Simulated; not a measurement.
**Quasiparticle gap of ZnSe (Stilleite)**

Wanted: the fundamental gap of ZnSe (Stilleite) with a many-body correction, and what it costs.

Program: an electronic-structure code. Level of theory: PBE, then G0W0 on it, plane waves, PAW. Results are calculated unless marked as measured.

**What was measured.**

- Gap 2.695 ± 0.003 eV: excitonic gap from free-exciton PL, not corrected for exciton binding; photoluminescence; 300 K; bulk crystal (Bridgman-grown crystal, polished and etched) (“Alloy Disordering Effects on the Thermal Conductivity and Energy Gap Temperature Dependence of Cd1−xZnxSe Ternary Crystals Grown by the Bridgman Method”, 2023, pmc:10253836).

### Step 1. Starting point

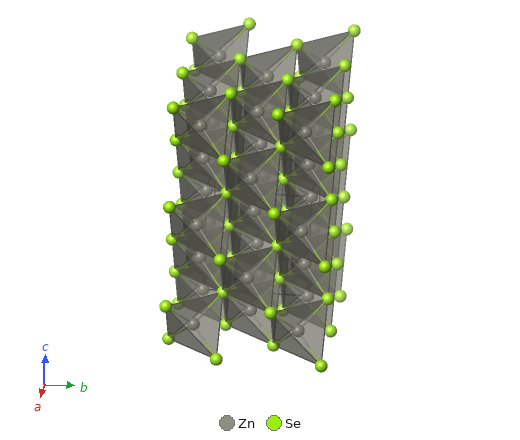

The cell as given, slightly off an axis (zinc grey, selenium green). 2×1×2 cells are drawn. This picture shows the conventional cell, with its axes. Some periodic images of atoms are drawn too.

As a file:

```cif
data_structure
_symmetry_space_group_name_H-M 'P 1'
_symmetry_Int_Tables_number 1
_cell_length_a 4.0076
_cell_length_b 4.0076
_cell_length_c 4.0076
_cell_angle_alpha 60.000
_cell_angle_beta 60.000
_cell_angle_gamma 60.000
_cell_volume 45.51
loop_
_atom_site_label
_atom_site_type_symbol
_atom_site_fract_x
_atom_site_fract_y
_atom_site_fract_z
_atom_site_occupancy
Zn1 Zn 0.00000 0.00000 0.00000 1
Se2 Se 0.25000 0.25000 0.25000 1
```

The cell and positions come from the Crystallography Open Database and are kept as given unless a step says otherwise. The default PAW set here is soft_2. Its files were made with PBE.

### Step 2. Bands along the symmetry lines

The cheap functional maps the bands first; the places of the edges decide which points the dearer methods must see.

This step: DFT, PBE, plane waves, PAW.

Contents of input.yaml:

```yaml
crystal:
  lattice:
    - [0.0, 2.8338, 2.8338]
    - [2.8338, 0.0, 2.8338]
    - [2.8338, 2.8338, 0.0]
  atoms:
    - { symbol: Zn, position: [0.0, 0.0, 0.0] }
    - { symbol: Se, position: [0.25, 0.25, 0.25] }
kpoints:
  mp_grid: { grid: [8, 8, 8] }
  band_path:
    path:
      - [[0.0, 0.0, 0.0], [-0.5, -0.5, 0.0], [-0.375, -0.375, 0.25]]
      - [[-0.375, 0.0, 0.375], [0.0, 0.0, 0.0], [0.0, 0.0, 0.5], [-0.5, -0.25, 0.25], [-0.5, -0.5, 0.0]]
    npoints: 10
hamiltonian:
  xc: pbe
scf:
  occupations: { method: fermi_dirac, width: 0.02 }
  n_extra_bands: 4
output:
  eigenvalues: true
  write_density: true
  write_potential: true
  elf: true
  volumetric_format: npy
```

Started as:

```sh
$ dft run input.yaml --threads 3 --pin off --max-ram 92160MiB --backend cuda --events-out ev --progress --plain --runs-dir out --devices 1 --max-vram 13GiB
```

Numbers of over 12 decimals in the logs are rounded to 6 here.

What it wrote:

```text
scf.n_extra_bands = 4 over 14 filled bands (N_el = 28.0): the run solves 18 bands
GPUs: using 1 of 1 available (devices: 1).
Engine: dft, x86_64-unknown-linux-gnu
Pseudopotentials: kind: paw
Pseudopotential: Zn, paw, valence charge 12, recommended cutoff 420 eV (normal), Zn.paw
Pseudopotential: Se, paw, valence charge 16, recommended cutoff 420 eV (normal), Se.paw
Functional definition: PBE
  parameter kappa = 0.804
  parameter beta = 0.066725
  exchange = pbe_x(kappa = kappa, mu = beta*pi^2/3)
  correlation = pbe_c(beta = beta)
device memory: the entry about to start is reckoned to put 0.8 GiB on a device that reports 31.0 GiB free (of which the cap on the GPU budget leaves the run 13.0 GiB)
GPU FFT provider: cuFFT
GPU libraries: cuBLAS 13.8.2, cuFFT 12.4.0, cuSOLVER 12.3.4
Crystal: 2 atoms, lattice volume = 45.513 Å³
Basis set: ecut = 420 eV, 893 PW (Γ)
Bands: 18, of which v1, the nominal top of the filled ones, is band 14 counted from 1 (13 counted from 0)
Symmetry: 24 space group operations
Space group: F-43m (ITA 216), of the structure as read, at distance tolerance 3.6e-5 Å
k-points: 29 of 512 (time reversal used)
Non-local potential: Zn, projectors of the file, l = 0: 2, l = 1: 2, l = 2: 3, l = 3: 1
Non-local potential: Se, projectors of the file, l = 0: 2, l = 1: 2, l = 2: 3, l = 3: 1
PAW form: soft (Blöchl's): semilocal exchange-correlation on the pseudo side does not see the compensation charge
PAW one-centre angular grid: Zn, 590 points (default); XC on 64 Gauss nodes
PAW one-centre angular grid: Se, 590 points (default); XC on 64 Gauss nodes
Initial density: superposition of atomic densities (neutral atoms: chi_scale 0, normalization atom), corrected by the library's trained network
Initial wavefunctions: pseudopotential atomic-orbital guess
GPU buffer pool allocated for 19683 grid points (all kernels)
GPU transforms: local potential and band sums: pruned to the plane-wave sphere, on 25×27×27
Functional: x = pbe(κ = 0.804, μ = 0.219515), c = pbe(β = 0.066725)
SCF iter   1: F=—  HF=-8789.526300 eV  |F-HF|=—  |Δ(HF+E_count)|=         —  Δρ=8.03e-4  dr2=4.30e-4  ethr=1.77e-3  ⟨swp⟩=5.7  Hψ=2664  notcnv=0
preconditioner: auto → none  [insulator: Δε(μ)=1.281 eV  Ē_g=11.918 eV  σ=0.020 eV  W_gap=1.00  n_scr=14 (ndim 8)  ℏωp=23.4 eV  f_vac=0.121  D(μ)=0.00/eV (n_scr^D=0)  ε∞_Penn≈4.8]
SCF iter   2: F=—  HF=-8789.526210 eV  |F-HF|=—  |Δ(HF+E_count)|=   9.05e-5  Δρ=3.61e-4  dr2=3.15e-5  ethr=1.53e-6  ⟨swp⟩=2.1  Hψ=1248  notcnv=0
SCF iter   3: F=—  HF=-8789.526286 eV  |F-HF|=—  |Δ(HF+E_count)|=   7.66e-5  Δρ=1.62e-4  dr2=6.42e-6  ethr=1.12e-7  ⟨swp⟩=2.0  Hψ=832  notcnv=0
SCF iter   4: F=—  HF=-8789.526288 eV  |F-HF|=—  |Δ(HF+E_count)|=   1.39e-6  Δρ=7.79e-5  dr2=1.08e-6  ethr=2.29e-8  ⟨swp⟩=2.0  Hψ=754  notcnv=0
SCF iter   5: F=—  HF=-8789.526291 eV  |F-HF|=—  |Δ(HF+E_count)|=   3.54e-6  Δρ=1.52e-5  dr2=1.35e-7  ethr=3.85e-9  ⟨swp⟩=2.0  Hψ=928  notcnv=0
SCF iter   6: F=-8789.526291 eV  HF=-8789.526291 eV  |F-HF|=1.02e-8  |Δ(HF+E_count)|=   5.19e-8  Δρ=4.24e-6  dr2=5.93e-9  ethr=3.57e-10  ⟨swp⟩=4.0  Hψ=1953  notcnv=0
SCF 1 converged in 6 iterations: F = -8789.526291 eV  dr2 = 5.93e-9
  greatest PAW one-centre occupation: 1.000 electrons in one spin orbital (limit 2), on the Se atom at site 1 (counted from 0), in its partial waves of l = 2
device memory: the entry about to start is reckoned to put 1.0 GiB on a device that reports 34.0 GiB free (of which the cap on the GPU budget leaves the run 13.0 GiB)
NSCF: frozen V_eff on 62 k-points, pencils in batches of 32, up to order 80
SCF converged after 6 iterations
Free energy (F): -8789.526291 eV
Harris-Foulkes:  -8789.526291 eV  (|F-HF|=1.02e-8)
Internal energy: -8789.526291 eV  (E = F + TS)
E sigma→0 (E₀):  -8789.526291 eV
Fermi energy:    7.433540 eV
--- Per-component energies (eV) ---
  E_band       = -381.437634
  E_kinetic    = 250.143562
  E_local      = -4390.918575  (includes V_loc(G=0)·N_el)
  E_nonlocal   = 18.351885
  E_hartree    = 2034.686659
  E_xc         = -241.517831
  E_vxc        = -150.310913  (∫ρ·V_xc dr)
  E_paw        = -3739.328257  (= ΣΔE_a)
  E_vpaw       = -178.075847  (= ΣTr[D̂ρ^β])
  E_aug_tail   = -0.000889  (compensation charges beyond the density's cutoff)
  E_ewald      = -2720.942845
  E_smearing   = -0.000000  (= −TS)
  E_closure    = 0.000000  (closes the sum)
  Σ components = -8789.526291   (vs F -8789.526291, Δ=0.00e0)
--- Band table (eV; the first three rows and the last of 29) ---
  k-point 0: bands = [... 10 lower, 0.6112, 6.7785, 6.7785, 6.7785, 8.0666, 12.5892, 12.5892, 12.5892]
  k-point 1: bands = [... 10 lower, 0.6098, 5.4625, 6.6266, 6.6266, 9.0519, 12.5287, 12.8428, 12.8428]
  k-point 2: bands = [... 10 lower, 0.6112, 3.7350, 6.3020, 6.3020, 9.5268, 13.2210, 13.2210, 13.3433]
  k-point 28: bands = [... 10 lower, 0.9106, 2.0961, 4.0184, 4.1172, 12.2611, 12.3314, 13.7486, 14.4919]
```

Wall time 6.8 s (1 × NVIDIA H100 80GB HBM3 (shared by 6 runs) with 3 threads of AMD EPYC 7R13 (Zen 3), shared host); peak memory 0.91 GiB; 4.1 s of CPU time.

Numbers from this step:

```yaml
filled_bands: 14
gap: 1.288 eV
valence_top_at: Γ
conduction_bottom_at: Γ
least_direct_gap: 1.288 eV
```

The gap is direct, at Γ.

Electronic bands along the path, in eV, zero at the top of the highest nominally filled band:

```tsv
point	band 11	band 12	band 13	band 14	band 15	band 16	band 17	band 18
Γ	-6.17	0.00	0.00	0.00	1.29	5.81	5.81	5.81
X	-5.99	-4.75	-2.18	-2.18	2.99	3.47	10.73	11.25
U	-5.90	-4.71	-3.08	-1.79	3.59	5.60	9.05	9.27
jump to K	-5.90	-4.71	-3.08	-1.79	3.59	5.60	9.05	9.27
Γ	-6.17	0.00	0.00	0.00	1.29	5.81	5.81	5.81
L	-6.01	-5.23	-0.87	-0.87	2.55	6.39	6.39	8.57
W	-5.87	-4.68	-2.76	-2.66	5.48	5.55	6.97	7.71
X	-5.99	-4.75	-2.18	-2.18	2.99	3.47	10.73	11.25
```

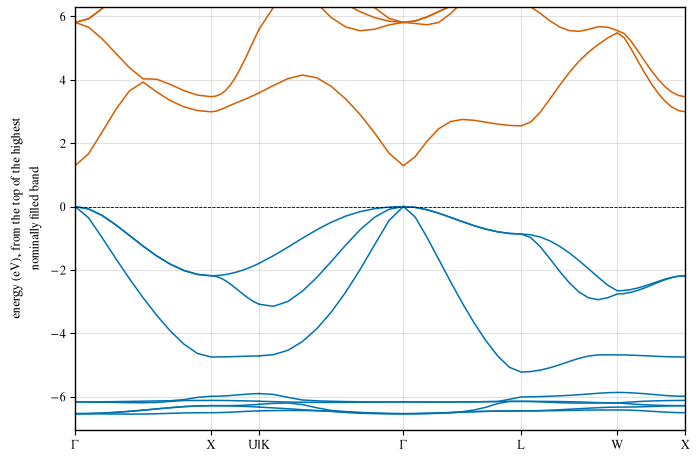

Electronic bands along the path; lines of filled and empty bands in two colours.

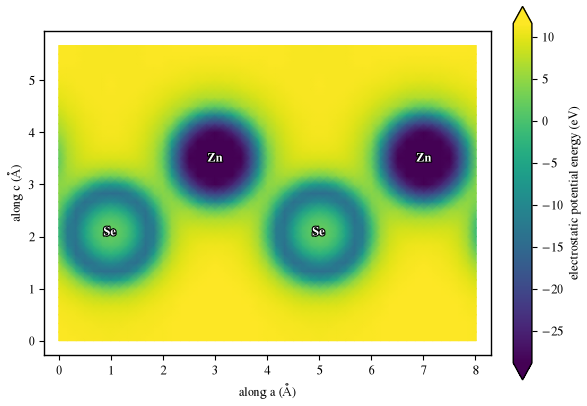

Electrostatic potential energy in the ac plane of a cell with a along [110], b along [-110] and c along [001] of the cube at fractional y = 0.000, with atoms of Zn and Se within 0.2 Å of it. With pseudopotentials it is smooth inside the atoms' cores, unlike the true potential. The map starts off the cell's origin, so that atoms lie inside it.

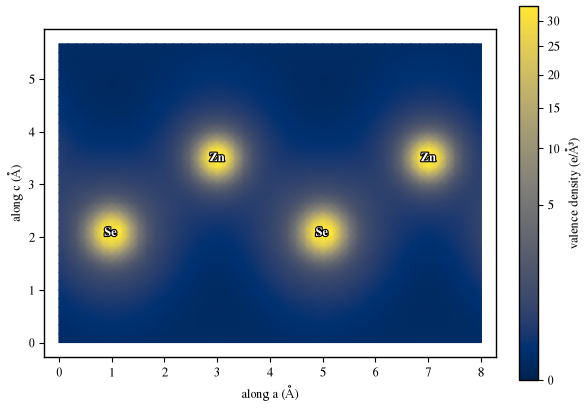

Valence density in the ac plane of a cell with a along [110], b along [-110] and c along [001] of the cube at fractional y = 0.000, with atoms of Zn and Se within 0.2 Å of it. It is the smooth field of the valence electrons, not physical close to the nuclei. The map starts off the cell's origin, so that atoms lie inside it. The colour scale is stretched toward low values.

### Step 3. One-shot GW

G0W0 replaces the xc potential by the self-energy, built once from these orbitals. Only a window of levels is corrected, while the sums run over the empty bands that the input names.

This step: G0W0 on PBE, plane waves, PAW.

input.yaml, the sections that differ from step 2:

```yaml
kpoints:
  mp_grid: { grid: [6, 6, 6] }
scf:
  occupations: { method: fixed }
gw:
  n_empty_bands: 292
  ecut_chi: 200.0
  qp_bands: [v2, c2]
  qp_kpoints: band_edges
  screening: { model: contour_deformation }
# crystal, hamiltonian: as in step 2
# output: removed
```

What it wrote:

```text
GPUs: using 1 of 1 available (devices: 1).
[...]
GPU FFT provider: cuFFT
GPU libraries: cuBLAS 13.8.2, cuFFT 12.4.0, cuSOLVER 12.3.4
Crystal: 2 atoms, lattice volume = 45.513 Å³
Basis set: ecut = 420 eV, 893 PW (Γ)
Bands: 18, of which v1, the nominal top of the filled ones, is band 14 counted from 1 (13 counted from 0)
Symmetry: 24 space group operations
[...]
k-points: 16 of 216 (time reversal used)
[...]
GPU buffer pool allocated for 19683 grid points (all kernels)
[...]
SCF iter   1: F=—  HF=-8789.521160 eV  |F-HF|=—  |Δ(HF+E_count)|=         —  Δρ=6.61e-4  dr2=2.74e-4  ethr=1.77e-3  ⟨swp⟩=5.0  Hψ=1330  notcnv=0  defer=28
[...]
SCF iter   6: F=-8789.521109 eV  HF=-8789.521109 eV  |F-HF|=9.11e-9  |Δ(HF+E_count)|=   1.41e-7  Δρ=3.65e-6  dr2=4.14e-9  ethr=3.57e-10  ⟨swp⟩=5.4  Hψ=1034  notcnv=0
SCF 1 converged in 6 iterations: F = -8789.521109 eV  dr2 = 4.14e-9
[...]
NSCF: frozen V_eff on 16 k-points, pencils in batches of 32, up to order 72
the band table was solved once the SCF had ended and its energy, with any forces and stress, was formed, with the checks that follow a solve (1374 applications of the Hamiltonian). They found nothing against the state; the energy, forces and stress were not computed again (output.eigenvalues in the input reference)
[...]
NSCF: frozen V_eff on 16 k-points
G₀W₀ screening: q 1/16
[... further progress lines ...]
[...]
SCF converged after 6 iterations
Free energy (F): -8789.521109 eV
[...]
Internal energy: -8789.521109 eV  (E = F + TS)
E sigma→0 (E₀):  -8789.521109 eV
Fermi energy:    6.781841 eV
[...]
--- Band table (eV; the first three rows and the last of 16) ---
  k-point 0: bands = [... 10 lower, 0.6109, 6.7818, 6.7818, 6.7818, 8.0685, 12.5901, 12.5901, 12.5901]
  k-point 1: bands = [... 10 lower, 0.6091, 4.8772, 6.5293, 6.5293, 9.3310, 12.6562, 12.9923, 12.9923]
  k-point 2: bands = [... 10 lower, 0.6173, 2.7261, 6.1016, 6.1016, 9.4620, 13.2644, 13.2644, 14.3490]
  k-point 15: bands = [... 10 lower, 0.8813, 2.0780, 4.1580, 4.2294, 11.2516, 11.5899, 15.0497, 15.3872]
--- G₀W₀: contour deformation, 7 samples at zero and on the imaginary axis and 3 off it, 216 q-points, 292 empty bands' worth ---
  eigenvalues of the whole cell's RPA ε∞ on this k-mesh (on a slab, of 1 + 4πα/V) = 8.5264, 8.5264, 8.5264; static W/v taken at q = 0 is 0.117283
  bands read: the sum over 306 bands ends inside a degenerate multiplet in 1 slot, whose members it reads at an even weight; the widest, k=0: bands 305 to 307 (counted from 1) at 2/3 each
  gw.qp_kpoints: band_edges: 9 of 16 stored k-points solved, in 1 pass; an edge of the gap read off the rows below is read off those points alone
    valence top: of the k-points left out ik 7 came nearest to being solved in a further pass, in band 14 (counted from 1, as in the quasiparticle table): it holds the edge there only if its correction is more favourable than any solved in that band by at least 0.899 eV; those differ by 0.061 eV
    conduction bottom: of the k-points left out ik 10 came nearest to being solved in a further pass, in band 15 (counted from 1, as in the quasiparticle table): it holds the edge there only if its correction is more favourable than any solved in that band by at least 1.987 eV; those differ by 0.292 eV
    ik  band        ε_KS         Σx   Σc(E_QP)       V_xc       Z   E_QP_lin       E_QP  E_QP is
     0    13      6.7818   -21.7965     1.9948   -18.8736  0.7634     5.8224     5.8538  root
     0    14      6.7818   -21.7965     1.9948   -18.8736  0.7634     5.8224     5.8538  root
     0    15      8.0685    -9.7759    -3.8992   -13.7972  0.7922     8.1909     8.1905  root
     0    16     12.5901    -6.9764    -4.5057   -11.6525  0.7738    12.7610    12.7604  root
     1    13      6.5293   -21.3417     2.0363   -18.3668  0.7620     5.5575     5.5907  root
     1    14      6.5293   -21.3417     2.0363   -18.3668  0.7620     5.5575     5.5907  root
     1    15      9.3310    -9.9834    -3.9593   -14.0644  0.7848     9.4530     9.4527  root
     1    16     12.6562    -7.6830    -4.4946   -12.2972  0.7711    12.7762    12.7758  root
     2    13      6.1016   -20.6532     2.1241   -17.5721  0.7591     5.1083     5.1446  root
     2    14      6.1016   -20.6532     2.1241   -17.5721  0.7591     5.1083     5.1446  root
     2    15      9.4620    -8.8709    -4.1038   -13.1327  0.7877     9.6205     9.6201  root
     2    16     13.2644    -7.1876    -4.5860   -11.9315  0.7650    13.4228    13.4222  root
     3    13      5.9139   -20.3421     2.1585   -17.2197  0.7578     4.9124     4.9500  root
     3    14      5.9139   -20.3421     2.1585   -17.2197  0.7578     4.9124     4.9500  root
     3    15      9.3251    -8.9261    -4.0470   -13.1236  0.7887     9.4760     9.4756  root
     3    16     13.1699    -7.1737    -4.4852   -11.7989  0.7674    13.3104    13.3099  root
     4    13      6.0934   -20.6894     2.1295   -17.6050  0.7591     5.1024     5.1386  root
     4    14      6.0934   -20.6894     2.1295   -17.6050  0.7591     5.1024     5.1386  root
     4    15     10.0599   -10.8597    -4.0326   -15.0252  0.7776    10.1931    10.1928  root
     4    16     11.4599    -6.6800    -4.2442   -11.0167  0.7845    11.5526    11.5524  root
     6    13      4.8868   -19.6691     2.4145   -16.2782  0.7482     3.8672     3.9104  root
     6    14      5.5306   -19.8161     2.2469   -16.5937  0.7545     4.5148     4.5551  root
     6    15     10.4266    -9.2281    -4.1796   -13.5674  0.7811    10.5868    10.5863  root
     6    16     12.5496    -7.2305    -4.4037   -11.7190  0.7709    12.6345    12.6342  root
     8    13      5.3343   -19.6971     2.2850   -16.4415  0.7529     4.3228     4.3637  root
     8    14      6.3990   -21.1083     2.0562   -18.1069  0.7612     5.4197     5.4538  root
     8    15     10.3632    -9.7764    -4.3470   -14.3350  0.7769    10.5758    10.5748  root
     8    16     12.5576    -7.8682    -4.3577   -12.3014  0.7737    12.6333    12.6331  root
     9    13      5.0428   -19.1872     2.3730   -15.8279  0.7493     4.0126     4.0566  root
     9    14      5.0428   -19.1872     2.3730   -15.8279  0.7493     4.0126     4.0566  root
     9    15     10.2061    -7.0174    -3.8744   -10.8995  0.7925    10.2138    10.2138  root
     9    16     10.6989    -8.9352    -4.1386   -13.1932  0.7801    10.8185    10.8182  root
    12    13      4.5963   -18.3312     2.4311   -14.9114  0.7446     3.5618     3.6076  root
    12    14      4.5963   -18.3312     2.4311   -14.9114  0.7446     3.5618     3.6076  root
    12    15      9.7689    -7.0735    -3.6492   -10.6427  0.7959     9.6890     9.6889  root
    12    16     10.2461    -8.9882    -3.9494   -13.0504  0.7852    10.3592    10.3589  root
```

Wall time 34 s (1 × NVIDIA H100 80GB HBM3 (shared by 6 runs) with 3 threads); peak memory 1.4 GiB; 49 s of CPU time.

This step gave:

| Quantity | Value |
| --- | --- |
| bands summed | 306 |
| RPA ε∞ on this mesh (eigenvalues) | 8.526, 8.526, 8.526 |
| plane waves in the screening matrix | 283 |
| q-points in the mesh | 216 |
| G0W0 gap on the mesh | 2.337 eV |
| k of the valence top | 0, 0, 0 |
| k of the conduction bottom | 0, 0, 0 |
| starting gap on the mesh | 1.287 eV |
| Z at the valence top | 0.7634 |
| Z at the conduction bottom | 0.7922 |
| least direct G0W0 gap on the computed points | 2.337 eV |

The gap on the mesh goes from 1.29 eV to 2.34 eV, a correction of +1.05 eV. Between the two edge states, bare exchange in place of the xc potential would open the gap by 6.94 eV, and correlation takes back 5.89 eV.

Limits: finite bands, cutoff and mesh; no spin-orbit coupling. v1 is the top filled band, c1 the lowest empty one. Levels before and after the correction, in eV, zero at the valence-band top of each column:

```tsv
	conduction bottom	valence top
Kohn-Sham	1.29	0.00
G0W0	2.34	0.00
```

```tsv
	level	occupation	energy (eV)
Kohn-Sham	Γ v2-v1	2	0.000
Kohn-Sham	Γ c1	0	1.287
Kohn-Sham	Γ c2	0	5.808
G0W0	Γ v2-v1	2	0.000
G0W0	Γ c1	0	2.337
G0W0	Γ c2	0	6.907
```

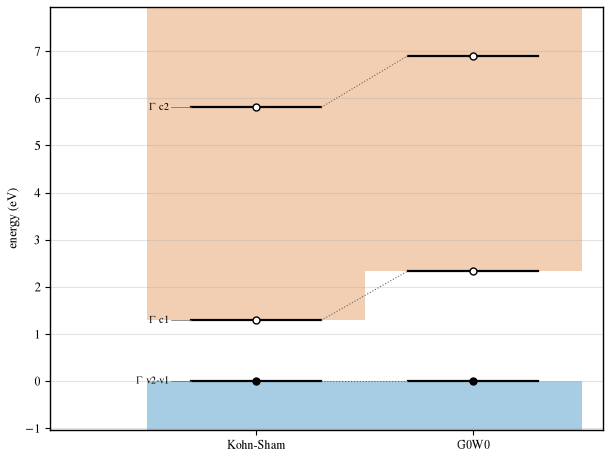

Levels before and after the correction. Shaded: valence and conduction bands. Filled marks are occupied levels, open marks empty ones.

[end of part 1 of 2]

[Paths, hosts, dates, memory and timing lines, banners, echoed tables and standing remarks are left out of the program output.]

[Logs are printed without paths, hosts, clocks, repeated set-up lines and the standing remarks that a program may print on its own settings, such as how far it seeks lower states.]

[Runs of the session that timed out or met a known fault of the program may be left out.]

[Cells called generated may have been cut or substituted from an entry of the Crystallography Open Database or the Materials Project.]

[Hosts, paths, dates, database ids (printed as entryN), source tags and the programs' standing remarks are cut or masked in the printed files.]
